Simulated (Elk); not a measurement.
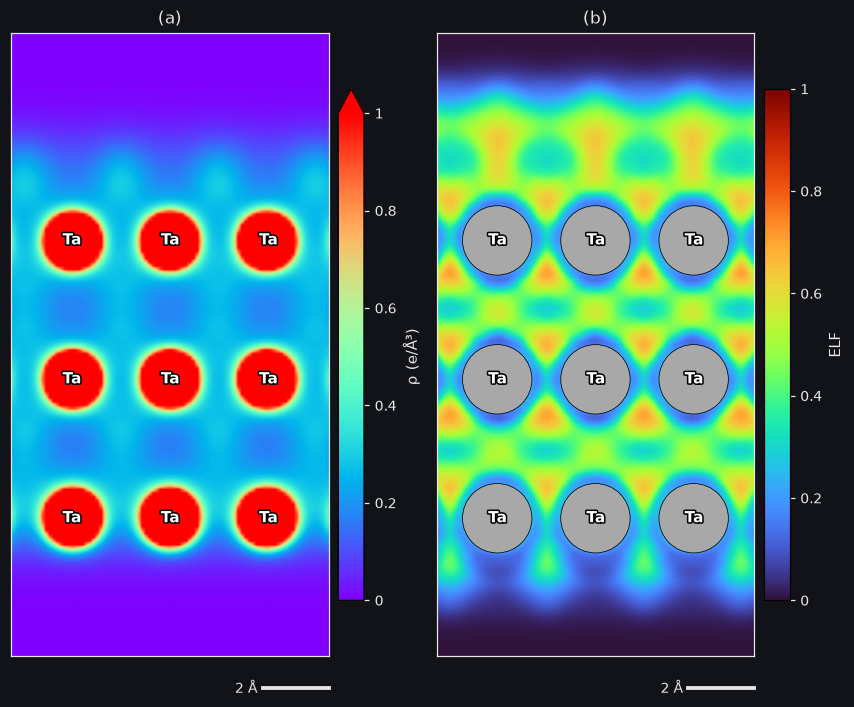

Ta (slab). (a) total electron density; (b) ELF on the (100) plane of the calculation cell, a cut from vacuum to vacuum. Grey discs cover the atomic cores in the ELF map.

Not relaxed (largest force 0.8 eV/Å).

Theory: Elk, Kohn-Sham DFT of a periodic cell, PBE, APW+lo.

Interpret the plot.

Answer. The section cuts through Ta sites. Ta–Ta (2.98 Å): ρ is about 0.28 e/Å³ halfway; the ELF is about 0.35 at the midpoint. The density dies away to nearly zero in the vacuum.

Run time: the PBE single point behind this (6 atoms in its input) took 1.7 min of wall time on 8 threads of Arm Neoverse V2. Command: `OMP_NUM_THREADS=8 elk`. The host was shared with other jobs.
